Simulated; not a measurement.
**The hydrogen interstitial H_i (8-fold void) in SiO2 (P3_221) at charge +1**

Wanted: the geometry of H_i (8-fold void) at charge +1 in SiO2 (P3_221), and the states that it brings. We take a cell of 72 host atoms with 1 H put in.

Program: an electronic-structure code. Level of theory: plane-wave PAW DFT, PBEsol; relaxation and single points of a defect supercell at fixed charge in a uniform background. Results are calculated unless marked as measured.

## Step 1: The starting structure

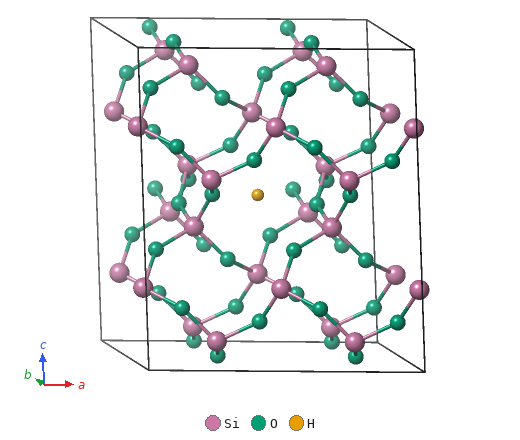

Start, viewed slightly off an axis; silicon pink, oxygen teal, hydrogen orange. Some periodic images of atoms are drawn too.

The cell holds 73 atoms: 24 Si, 48 O and 1 H. Its edges and angles: a = 9.896 Å, b = 9.896 Å, c = 10.882 Å, α = 90.0°, β = 90.0°, γ = 120.0°. It derives from SiO2 (space group P3_221). Nearest the centre at fractional (1.000, 0.174, 0.417): H73 at 0.00 Å, O53 at 2.28 Å, O4 at 2.28 Å, O59 at 2.28 Å, O7 at 2.28 Å, O15 at 2.39 Å, O45 at 2.39 Å, Si11 at 2.48 Å. The cell carries charge +1.

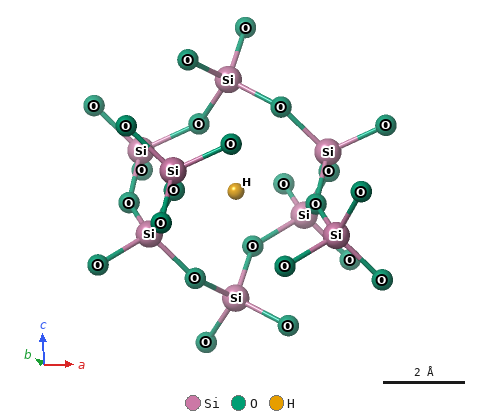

The atoms within 5 Å of the centre.

Screening for the image-charge correction: ε∞ = (2.49, 2.49, 2.52), ε0 = (4.63, 4.63, 4.85), from a response run on this crystal (DFPT, PBEsol) at that run's own cell.

The cell's shortest repeat is 9.9 Å.

## Step 2: Relaxing the atoms, PBEsol

Each atom starts 0.05 Å or so off its site in a random direction: a symmetric start keeps its symmetry, and would miss off-centre moves and Jahn–Teller distortions. Forces are taken at one point at (¼, ¼, ¼). The cell holds 1 electron fewer than the neutral one, with a uniform background that keeps it neutral on the whole.

File qp1.relax/input.yaml:

```yaml
crystal:
  lattice:
    - [9.89647401, 0.0, 0.0]
    - [-4.94823701, 8.5705979, 0.0]
    - [0.0, 0.0, 10.88248217]
  atoms:
    - { symbol: Si, position: [0.0, 0.23513139, 0.16666667] }
    - { symbol: Si, position: [0.26486861, 0.26486861, 0.0] }
    - { symbol: Si, position: [0.23513139, 0.0, 0.33333333] }
    - { symbol: O, position: [0.07267881, 0.36643258, 0.27399048] }
    - { symbol: O, position: [0.29375378, 0.42732119, 0.44065715] }
    - { symbol: O, position: [0.13356742, 0.20624622, 0.10732382] }
    - { symbol: O, position: [0.20624622, 0.13356742, 0.39267618] }
    - { symbol: O, position: [0.42732119, 0.29375378, 0.05934285] }
    - { symbol: O, position: [0.36643258, 0.07267881, 0.22600952] }
    - { symbol: Si, position: [0.0, 0.23513139, 0.66666667] }
    - { symbol: Si, position: [0.26486861, 0.26486861, 0.5] }
    - { symbol: Si, position: [0.23513139, 0.0, 0.83333333] }
    - { symbol: O, position: [0.07267881, 0.36643258, 0.77399048] }
    - { symbol: O, position: [0.29375378, 0.42732119, 0.94065715] }
    - { symbol: O, position: [0.13356742, 0.20624622, 0.60732382] }
    - { symbol: O, position: [0.20624622, 0.13356742, 0.89267618] }
    - { symbol: O, position: [0.42732119, 0.29375378, 0.55934285] }
    - { symbol: O, position: [0.36643258, 0.07267881, 0.72600952] }
    - { symbol: Si, position: [0.0, 0.73513139, 0.16666667] }
    - { symbol: Si, position: [0.26486861, 0.76486861, 0.0] }
    - { symbol: Si, position: [0.23513139, 0.5, 0.33333333] }
    - { symbol: O, position: [0.07267881, 0.86643258, 0.27399048] }
    - { symbol: O, position: [0.29375378, 0.92732119, 0.44065715] }
    - { symbol: O, position: [0.13356742, 0.70624622, 0.10732382] }
    - { symbol: O, position: [0.20624622, 0.63356742, 0.39267618] }
    - { symbol: O, position: [0.42732119, 0.79375378, 0.05934285] }
    - { symbol: O, position: [0.36643258, 0.57267881, 0.22600952] }
    - { symbol: Si, position: [0.0, 0.73513139, 0.66666667] }
    - { symbol: Si, position: [0.26486861, 0.76486861, 0.5] }
    - { symbol: Si, position: [0.23513139, 0.5, 0.83333333] }
    - { symbol: O, position: [0.07267881, 0.86643258, 0.77399048] }
    - { symbol: O, position: [0.29375378, 0.92732119, 0.94065715] }
    - { symbol: O, position: [0.13356742, 0.70624622, 0.60732382] }
    - { symbol: O, position: [0.20624622, 0.63356742, 0.89267618] }
    - { symbol: O, position: [0.42732119, 0.79375378, 0.55934285] }
    - { symbol: O, position: [0.36643258, 0.57267881, 0.72600952] }
    - { symbol: Si, position: [0.5, 0.23513139, 0.16666667] }
    - { symbol: Si, position: [0.76486861, 0.26486861, 0.0] }
    - { symbol: Si, position: [0.73513139, 0.0, 0.33333333] }
    - { symbol: O, position: [0.57267881, 0.36643258, 0.27399048] }
    - { symbol: O, position: [0.79375378, 0.42732119, 0.44065715] }
    - { symbol: O, position: [0.63356742, 0.20624622, 0.10732382] }
    - { symbol: O, position: [0.70624622, 0.13356742, 0.39267618] }
    - { symbol: O, position: [0.92732119, 0.29375378, 0.05934285] }
    - { symbol: O, position: [0.86643258, 0.07267881, 0.22600952] }
    - { symbol: Si, position: [0.5, 0.23513139, 0.66666667] }
    - { symbol: Si, position: [0.76486861, 0.26486861, 0.5] }
    - { symbol: Si, position: [0.73513139, 0.0, 0.83333333] }
    - { symbol: O, position: [0.57267881, 0.36643258, 0.77399048] }
    - { symbol: O, position: [0.79375378, 0.42732119, 0.94065715] }
    - { symbol: O, position: [0.63356742, 0.20624622, 0.60732382] }
    - { symbol: O, position: [0.70624622, 0.13356742, 0.89267618] }
    - { symbol: O, position: [0.92732119, 0.29375378, 0.55934285] }
    - { symbol: O, position: [0.86643258, 0.07267881, 0.72600952] }
    - { symbol: Si, position: [0.5, 0.73513139, 0.16666667] }
    - { symbol: Si, position: [0.76486861, 0.76486861, 0.0] }
    - { symbol: Si, position: [0.73513139, 0.5, 0.33333333] }
    - { symbol: O, position: [0.57267881, 0.86643258, 0.27399048] }
    - { symbol: O, position: [0.79375378, 0.92732119, 0.44065715] }
    - { symbol: O, position: [0.63356742, 0.70624622, 0.10732382] }
    - { symbol: O, position: [0.70624622, 0.63356742, 0.39267618] }
    - { symbol: O, position: [0.92732119, 0.79375378, 0.05934285] }
    - { symbol: O, position: [0.86643258, 0.57267881, 0.22600952] }
    - { symbol: Si, position: [0.5, 0.73513139, 0.66666667] }
    - { symbol: Si, position: [0.76486861, 0.76486861, 0.5] }
    - { symbol: Si, position: [0.73513139, 0.5, 0.83333333] }
    - { symbol: O, position: [0.57267881, 0.86643258, 0.77399048] }
    - { symbol: O, position: [0.79375378, 0.92732119, 0.94065715] }
    - { symbol: O, position: [0.63356742, 0.70624622, 0.60732382] }
    - { symbol: O, position: [0.70624622, 0.63356742, 0.89267618] }
    - { symbol: O, position: [0.92732119, 0.79375378, 0.55934285] }
    - { symbol: O, position: [0.86643258, 0.57267881, 0.72600952] }
    - { symbol: H, position: [1.0, 0.173757, 0.416667] }
  host:
    repeats: [2, 2, 2]
    atoms:
      - { symbol: Si, position: [0.0, 0.47026278, 0.33333333] }
      - { symbol: Si, position: [0.52973722, 0.52973722, 0.0] }
      # ... 7 more atoms of the perfect host
total_charge: 1
basis:
  ecutwfc: 420
  xc_grid: 2
hamiltonian:
  xc: pbesol
  pseudopotentials: { kind: paw, paw: { folder: soft_1 }, xc_functional: pbe }
kpoints:
  mp_grid: { grid: [1, 1, 1], shift: [0.25, 0.25, 0.25] }
scf:
  occupations: { method: fixed }
  max_iter: 60
output:
  forces: true
  charged_corrections:
    epsilon: [2.49, 2.49, 2.52]
    static_epsilon: [4.63, 4.63, 4.85]
    defect_position: [1.0, 0.173757, 0.416667]
relax:
  f_tol: 0.02
  max_steps: 80
  random_displacement: { amplitude: 0.05, seed: 1088 }
checkpoint:
  write: "../qp1.relax.run"
  compress: false
  write_wavefunctions: true
  write_every: 100000
```

The run is started by

```
> dft run input.yaml --threads 4 --pin off --max-ram 7536MiB --backend cpu --events-out ev --progress --plain --runs-dir out
```

Numbers of over 12 decimals in the logs are rounded to 6 here.

What it wrote:

```text
[... repeated set-up lines and file paths are left out, and long positions are rounded to six places ...]
Engine: dft, aarch64-unknown-linux-gnu
Pseudopotentials: kind: paw
Pseudopotential: Si, paw, valence charge 4, recommended cutoff 420 eV (normal), soft_1/Si.paw
Pseudopotential: O, paw, valence charge 6, recommended cutoff 420 eV (normal), soft_1/O.paw
Pseudopotential: H, paw, valence charge 1, recommended cutoff 420 eV (normal), soft_1/H.paw
Functional definition: PBEsol
  exchange = pbesol_x
  correlation = pbesol_c
Crystal: 73 atoms, lattice volume = 923.038 Å³
Basis set: ecut = 420 eV, 18049 PW (Γ), exchange–correlation on 144×144×150 points (8 copies of the dense FFT grid, shifted against one another)
Bands: 265, of which v1, the nominal top of the filled ones, is band 192 counted from 1 (191 counted from 0)
Symmetry: 1 space group operations
k-points: 1
Non-local potential: Si, projectors of the file, l = 0: 2, l = 1: 2, l = 2: 1
Non-local potential: O, projectors of the file, l = 0: 2, l = 1: 2, l = 2: 1
Non-local potential: H, projectors of the file, l = 0: 2, l = 1: 1
PAW form: soft (Blöchl's): semilocal exchange-correlation on the pseudo side does not see the compensation charge
PAW frozen core: Si, regenerated for the run's functional, and the local potential with it (the file was generated under x = pbe(κ = 0.804, μ = 0.219515), c = pbe(β = 0.066725))
PAW frozen core: O, regenerated for the run's functional, and the local potential with it (the file was generated under x = pbe(κ = 0.804, μ = 0.219515), c = pbe(β = 0.066725))
PAW one-centre angular grid: Si, 110 points (default); XC on 64 Gauss nodes
PAW one-centre angular grid: O, 110 points (default); XC on 64 Gauss nodes
PAW one-centre angular grid: H, 110 points (default); XC on 64 Gauss nodes
Initial density: superposition of atomic densities (chi_scale 0.1, normalization cell), built separately for each of the 2 bonded fragments (scf.initial_density.interfragment_charge_transfer: auto; true builds it for the cell as a whole; [...]
Initial wavefunctions: pseudopotential atomic-orbital guess
Functional: x = pbesol(κ = 0.804, μ = 0.123457), c = pbesol(β = 0.046)
SCF iter   1: F=—  HF=-41973.001768 eV  |F-HF|=—  |Δ(HF+E_count)|=         —  Δρ=1.29e-1  dr2=1.43e2  ethr=3.10e-3  ⟨swp⟩=5.0  Hψ=867  notcnv=0  defer=69
preconditioner: auto → Resta (q_TF=auto, 2.357 Å⁻¹)  ε∞=2.8  [insulator: Δε(μ)=4.689 eV  Ē_g=17.910 eV  n_scr=212 (ndim 8)  ℏωp=24.0 eV  f_vac=0.005  ε∞_Penn≈2.8]
SCF iter   2: F=—  HF=-41933.306077 eV  |F-HF|=—  |Δ(HF+E_count)|=    3.97e1  Δρ=4.44e-2  dr2=7.86e0  ethr=3.10e-3  ⟨swp⟩=4.0  Hψ=619  notcnv=0  defer=70
SCF iter   3: F=—  HF=-41932.266297 eV  |F-HF|=—  |Δ(HF+E_count)|=    1.04e0  Δρ=2.15e-2  dr2=2.36e0  ethr=2.05e-3  ⟨swp⟩=2.0  Hψ=275  notcnv=0  defer=71
SCF iter   4: F=—  HF=-41932.189577 eV  |F-HF|=—  |Δ(HF+E_count)|=   7.67e-2  Δρ=3.52e-3  dr2=1.04e-1  ethr=6.14e-4  ⟨swp⟩=3.0  Hψ=391  notcnv=0  defer=71
SCF iter   5: F=—  HF=-41932.215223 eV  |F-HF|=—  |Δ(HF+E_count)|=   2.56e-2  Δρ=2.80e-3  dr2=6.46e-2  ethr=2.71e-5  ⟨swp⟩=3.0  Hψ=393  notcnv=0  defer=71
SCF iter   6: F=—  HF=-41932.214019 eV  |F-HF|=—  |Δ(HF+E_count)|=   1.20e-3  Δρ=9.80e-4  dr2=7.84e-3  ethr=1.68e-5  ⟨swp⟩=2.0  Hψ=371  notcnv=0  defer=71
SCF iter   7: F=—  HF=-41932.215842 eV  |F-HF|=—  |Δ(HF+E_count)|=   1.82e-3  Δρ=5.15e-4  dr2=2.21e-3  ethr=2.04e-6  ⟨swp⟩=2.0  Hψ=409  notcnv=0  defer=71
SCF iter   8: F=—  HF=-41932.216346 eV  |F-HF|=—  |Δ(HF+E_count)|=   5.04e-4  Δρ=8.30e-5  dr2=6.22e-5  ethr=5.74e-7  ⟨swp⟩=2.0  Hψ=391  notcnv=0  defer=71
SCF iter   9: F=—  HF=-41932.216455 eV  |F-HF|=—  |Δ(HF+E_count)|=   1.09e-4  Δρ=6.47e-5  dr2=3.59e-5  ethr=2.60e-9  ⟨swp⟩=5.0  Hψ=982  notcnv=0
SCF iter  10: F=-41932.216457 eV  HF=-41932.216456 eV  |F-HF|=8.56e-7  |Δ(HF+E_count)|=   1.19e-6  Δρ=1.67e-5  dr2=2.18e-6  ethr=2.60e-9  ⟨swp⟩=3.0  Hψ=973  notcnv=0
SCF 1 converged in 10 iterations: F = -41932.216457 eV  dr2 = 2.18e-6
  greatest PAW one-centre occupation: 0.864 electrons in one spin orbital (limit 2), on the O atom at site 69 (counted from 0), in its partial waves of l = 0
relax step   1: F+E_penalty+E_count = -41932.21645707 eV  Δ(F+E_penalty+E_count) = +0.000e0 eV  max|allowed force component| = 5.534e0 eV/Å  Δτ_max = 0.0000 Å  (10 SCF iters, dr2 threshold 1.00e-5 eV, accepted)
[... the SCF cycles and remarks between the steps are left out from here to the last step ...]
relax step   2: F+E_penalty+E_count = -41934.22792620 eV  Δ(F+E_penalty+E_count) = -2.011e0 eV  max|allowed force component| = 3.601e0 eV/Å  Δτ_max = 0.1643 Å  (6 SCF iters, dr2 threshold 1.00e-4 eV, accepted)
relax step   3: F+E_penalty+E_count = -41935.74625746 eV  Δ(F+E_penalty+E_count) = -1.518e0 eV  max|allowed force component| = 9.786e-1 eV/Å  Δτ_max = 0.1952 Å  (7 SCF iters, dr2 threshold 1.00e-4 eV, accepted)
relax step   4: F+E_penalty+E_count = -41936.17389119 eV  Δ(F+E_penalty+E_count) = -4.276e-1 eV  max|allowed force component| = 1.526e0 eV/Å  Δτ_max = 0.1938 Å  (6 SCF iters, dr2 threshold 7.07e-5 eV, accepted)
relax step   5: F+E_penalty+E_count = -41936.68850898 eV  Δ(F+E_penalty+E_count) = -5.146e-1 eV  max|allowed force component| = 2.083e0 eV/Å  Δτ_max = 0.1953 Å  (6 SCF iters, dr2 threshold 1.00e-4 eV, accepted)
relax step   6: F+E_penalty+E_count = -41937.34255028 eV  Δ(F+E_penalty+E_count) = -6.540e-1 eV  max|allowed force component| = 2.595e0 eV/Å  Δτ_max = 0.1950 Å  (6 SCF iters, dr2 threshold 1.00e-4 eV, accepted)
relax step   7: F+E_penalty+E_count = -41938.08956720 eV  Δ(F+E_penalty+E_count) = -7.470e-1 eV  max|allowed force component| = 2.659e0 eV/Å  Δτ_max = 0.1948 Å  (5 SCF iters, dr2 threshold 1.00e-4 eV, accepted)
relax step   8: F+E_penalty+E_count = -41938.68521943 eV  Δ(F+E_penalty+E_count) = -5.957e-1 eV  max|allowed force component| = 1.992e0 eV/Å  Δτ_max = 0.1946 Å  (6 SCF iters, dr2 threshold 1.00e-4 eV, accepted)
relax step   9: F+E_penalty+E_count = -41938.65682847 eV  Δ(F+E_penalty+E_count) = +2.839e-2 eV  max|allowed force component| = 5.490e0 eV/Å  Δτ_max = 0.1984 Å  (6 SCF iters, dr2 threshold 1.00e-4 eV, rejected (line search))
relax step  10: F+E_penalty+E_count = -41938.93577902 eV  Δ(F+E_penalty+E_count) = -2.506e-1 eV  max|allowed force component| = 1.612e0 eV/Å  Δτ_max = 0.0992 Å  (8 SCF iters, accepted)
relax step  11: F+E_penalty+E_count = -41939.09584502 eV  Δ(F+E_penalty+E_count) = -1.601e-1 eV  max|allowed force component| = 1.367e-1 eV/Å  Δτ_max = 0.0965 Å  (5 SCF iters, dr2 threshold 1.00e-4 eV, accepted)
relax step  12: F+E_penalty+E_count = -41939.14343107 eV  Δ(F+E_penalty+E_count) = -4.759e-2 eV  max|allowed force component| = 1.525e-1 eV/Å  Δτ_max = 0.1500 Å  (7 SCF iters, dr2 threshold 1.17e-6 eV, accepted)
relax step  13: F+E_penalty+E_count = -41939.17067224 eV  Δ(F+E_penalty+E_count) = -2.724e-2 eV  max|allowed force component| = 2.525e-1 eV/Å  Δτ_max = 0.1955 Å  (7 SCF iters, dr2 threshold 1.45e-6 eV, accepted)
relax step  14: F+E_penalty+E_count = -41939.18364254 eV  Δ(F+E_penalty+E_count) = -1.297e-2 eV  max|allowed force component| = 2.962e-1 eV/Å  Δτ_max = 0.0905 Å  (5 SCF iters, dr2 threshold 6.38e-5 eV, accepted)
relax step  15: F+E_penalty+E_count = -41939.20262952 eV  Δ(F+E_penalty+E_count) = -1.899e-2 eV  max|allowed force component| = 1.203e-1 eV/Å  Δτ_max = 0.0844 Å  (4 SCF iters, dr2 threshold 8.78e-5 eV, accepted)
relax step  16: F+E_penalty+E_count = -41939.20743079 eV  Δ(F+E_penalty+E_count) = -4.801e-3 eV  max|allowed force component| = 1.359e-1 eV/Å  Δτ_max = 0.0404 Å  (7 SCF iters, dr2 threshold 2.39e-6 eV, accepted)
relax step  17: F+E_penalty+E_count = -41939.20857366 eV  Δ(F+E_penalty+E_count) = -1.143e-3 eV  max|allowed force component| = 9.577e-2 eV/Å  Δτ_max = 0.0186 Å  (5 SCF iters, dr2 threshold 3.05e-6 eV, accepted)
relax step  18: F+E_penalty+E_count = -41939.20873451 eV  Δ(F+E_penalty+E_count) = -1.609e-4 eV  max|allowed force component| = 5.125e-2 eV/Å  Δτ_max = 0.0187 Å  (5 SCF iters, dr2 threshold 4.55e-6 eV, accepted)
relax step  19: F+E_penalty+E_count = -41939.20941386 eV  Δ(F+E_penalty+E_count) = -6.794e-4 eV  max|allowed force component| = 1.371e-2 eV/Å  Δτ_max = 0.0112 Å  (5 SCF iters, dr2 threshold 7.52e-7 eV, accepted)
iter 1 solved again at ethr=1.50e-10 eV; its pass at ethr=3.10e-3 eV (dr2=5.76e-7 eV) is discarded
SCF iter   1: F=—  HF=-41939.209357 eV  |F-HF|=—  |Δ(HF+E_count)|=         —  Δρ=8.97e-6  dr2=5.76e-7  ethr=1.50e-10  ⟨swp⟩=1.0  Hψ=603  notcnv=0  defer=69
SCF iter   2: F=—  HF=-41939.209414 eV  |F-HF|=—  |Δ(HF+E_count)|=   5.70e-5  Δρ=3.76e-6  dr2=1.42e-7  ethr=1.50e-10  ⟨swp⟩=2.0  Hψ=388  notcnv=0  defer=69
SCF iter   3: F=-41939.209414 eV  HF=-41939.209414 eV  |F-HF|=3.64e-8  |Δ(HF+E_count)|=   8.78e-8  Δρ=1.90e-6  dr2=4.27e-8  ethr=2.60e-11  ⟨swp⟩=4.0  Hψ=740  notcnv=0
SCF 20 converged in 3 iterations: F = -41939.209414 eV  dr2 = 4.27e-8
relax step  20: F+E_penalty+E_count = -41939.20941404 eV  Δ(F+E_penalty+E_count) = -1.746e-7 eV  max|allowed force component| = 1.362e-2 eV/Å  Δτ_max = 0.0000 Å  (3 SCF iters, accepted)
NSCF: frozen V_eff on 1 k-points
the band table was solved once a step of the walk had ended and its energy, with any forces and stress, was formed, with the checks that follow a solve (1439 applications of the Hamiltonian). They found nothing against the state; [...]
SCF converged after 3 iterations
Free energy (F): -41939.209414 eV
Harris-Foulkes:  -41939.209414 eV  (|F-HF|=3.64e-8)
Internal energy: -41939.209414 eV  (E = F + TS)
E sigma→0 (E₀):  -41939.209414 eV
Fermi energy:    2.293498 eV
--- Per-component energies (eV) ---
  E_band       = -1740.581742
  E_kinetic    = 9291.468232
  E_local      = -23545.019343  (includes V_loc(G=0)·N_el)
  E_nonlocal   = 3058.297919
  E_hartree    = 8586.253884
  E_xc         = -4758.647012
  E_vxc        = -5531.983773  (∫ρ·V_xc dr)
  E_paw        = -19534.826639  (= ΣΔE_a)
  E_vpaw       = -2185.892487  (= ΣTr[D̂ρ^β])
  E_aug_tail   = 0.039230  (compensation charges beyond the density's cutoff)
  E_ewald      = -15039.226962
  E_core_change = 2.451277  (= ΣΔE_core)
  E_smearing   = -0.000000  (= −TS)
  E_closure    = 0.000000  (closes the sum)
  E_deformation_potential = 11.701087  (in the stress; not in F)
  Σ components = -41939.209414   (vs F -41939.209414, Δ=0.00e0)
--- Forces (eV/Å), atoms counted from 1 ---
  atom   1  Si     0.00121905    -0.00128083     0.00008662
  atom   2  Si     0.00025987     0.00133562    -0.00025719
  [... 1 atom left out ...]
  atom   4  O      0.00003174     0.00313998     0.00083287
  atom   5  O     -0.00185873     0.00190776     0.00084292
  [... 1 atom left out ...]
  atom   7  O      0.00188283     0.00453753     0.00146006
  [... 3 atoms left out ...]
  atom  11  Si    -0.00140080    -0.00126393     0.00141166
  [... 3 atoms left out ...]
  atom  15  O      0.00276044     0.00130978    -0.00029687
  [... 23 atoms left out ...]
  atom  39  Si    -0.00389887     0.00207598    -0.00280593
  [... 5 atoms left out ...]
  atom  45  O      0.00378372    -0.00027104     0.00411877
  [... 7 atoms left out ...]
  atom  53  O     -0.00016401    -0.00156548     0.00093335
  [... 5 atoms left out ...]
  atom  59  O     -0.01294352    -0.01121993     0.00400744
  [... 13 atoms left out ...]
  atom  73  H      0.01361749    -0.00502469    -0.01000057
  max |Σ_I F_I| component: 5.18e-5 eV/Å
--- Charged-cell corrections in eV (Makov–Payne, q = +1.000 e, ε = [4.630, 4.630, 4.850]) ---
  F (periodic)     = -41939.209414  (uncorrected; the corrections below are reported, never added to it)
  E_corr1          = +0.446651  (monopole, q²α_M/2ε̄L, of the cell on which ε is isotropic)
  F Makov-Payne    = -41938.762763  (F + E_corr1; no measured alignment; for a localised charge, not one spread in a band: unchecked)
  no potential alignment in this run, which stands beside a crystal: run the host's input off dft write-host-input, and read the two finished runs by dft place-levels (neither reads a slab, a wire or a sheet, whose cell leaves a vacuum)
--- Band table (eV) ---
  k-point 0: bands = ["-17.9969", "-16.7825", "-16.7026", "-16.6166", [... 257 left out ...] "13.9502", "14.0057", "14.0495", "14.1080"]
--- Relaxed structure (20 steps of the walk, 19 accepted, 0 SCFs on fresh bases) ---
  F+E_penalty+E_count = -41939.20941404 eV   max|allowed force component| = 1.362e-2 eV/Å
  atoms:
    - { symbol: Si, position: [4.44640697887938e-5, 0.248837, 0.157413] }
    - { symbol: Si, position: [0.267723, 0.272283, -0.006747] }
    [... 1 atom left out ...]
    - { symbol: O, position: [0.069272, 0.371682, 0.270310] }
    - { symbol: O, position: [0.285511, 0.412053, 0.433752] }
    [... 1 atom left out ...]
    - { symbol: O, position: [0.157083, 0.103386, 0.403998] }
    [... 3 atoms left out ...]
    - { symbol: Si, position: [0.249700, 0.252943, 0.501573] }
    [... 3 atoms left out ...]
    - { symbol: O, position: [0.131545, 0.210816, 0.616008] }
    [... 23 atoms left out ...]
    - { symbol: Si, position: [0.746995, 0.006060, 0.325751] }
    [... 5 atoms left out ...]
    - { symbol: O, position: [0.868665, 0.081419, 0.215291] }
    [... 7 atoms left out ...]
    - { symbol: O, position: [0.931306, 0.302070, 0.562373] }
    [... 5 atoms left out ...]
    - { symbol: O, position: [0.844950, 0.943843, 0.424904] }
    [... 13 atoms left out ...]
    - { symbol: H, position: [0.965968, 0.007075, 0.417091] }
```

Elapsed: 3.9 min, on 4 threads of Arm Neoverse V1, shared host; peak memory 1.6 GiB.

[end of part 1 of 2]

[Logs are printed without paths, hosts, clocks, repeated set-up lines and the standing remarks that a program may print on its own settings, such as how far it seeks lower states.]

[Hosts, paths, dates, database ids (printed as entryN), source tags and the programs' standing remarks are cut or masked in the printed files.]

[A defect's name tells the site on which it was built; relaxed atoms can leave that site.]

[For some hosts the program warned that the k-mesh of the response run may be too coarse for force constants and the static dielectric constant; such warnings are not shown here.]
